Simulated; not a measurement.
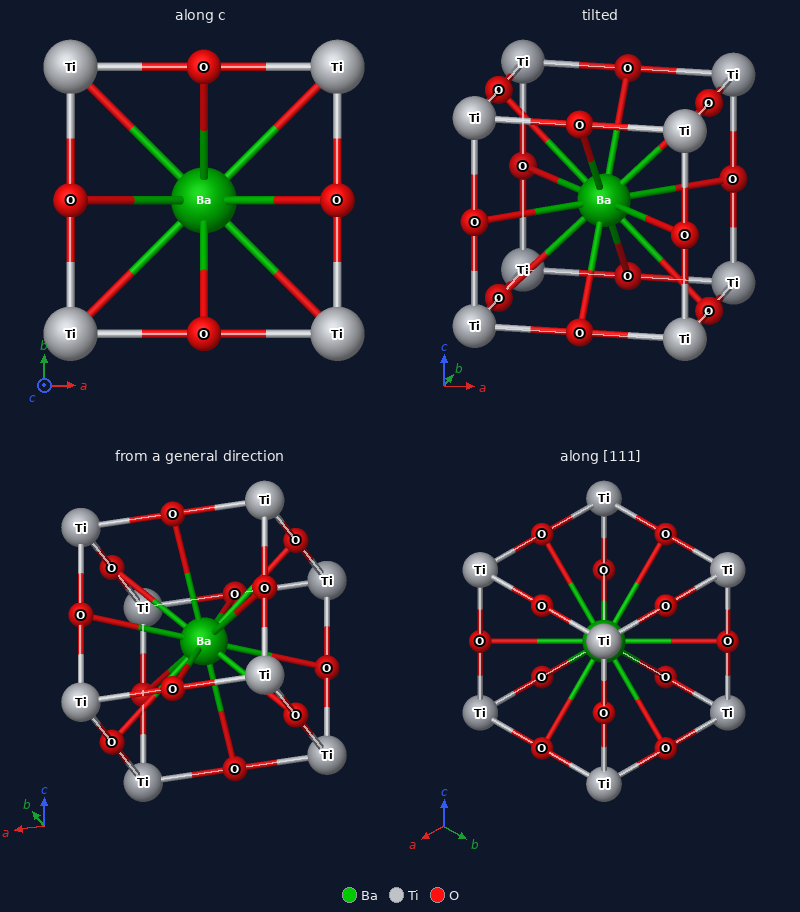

The image is a ball-and-stick drawing of a crystal, viewed along the c axis, slightly off an axis, from a general direction and along [111]. One conventional unit cell is framed, with atoms on its boundary repeated.

### Find the formula by counting the atoms in the cell.

BaTiO₃. The cell holds 1 Ba, 1 Ti, 3 O, counting shared atoms by their share.

### What kind of lattice is this?

Primitive cubic.

### State the space group and its number.

Pm-3m (No. 221), with Ba on 1b, Ti on 1a and O on 3d.

### What does the coordination shell of Ba look like?

Each Ba has twelve O in a cuboctahedral arrangement.

### What kind of network do the bonds form?

The bonds build a three-dimensional framework.

Provenance: a structure as deposited in the Crystallography Open Database. The cell was then strained or its atoms displaced on purpose. The atoms were relaxed in a fixed cell with DFT, PBE, plane-wave PAW, scalar-relativistic, frozen cores.

At this level of theory the cell isn't at rest (stretched, at -7 GPa), so its distances can differ from those at equilibrium, the more so the softer the solid.

Time and hardware: the run behind this (5 atoms in its input) took 14 s of wall time on one thread of Intel Xeon at 2.5 GHz (Skylake/Cascade Lake), with a peak memory of 0.42 GiB. The host was shared, so the time is rough. The program was a development build.
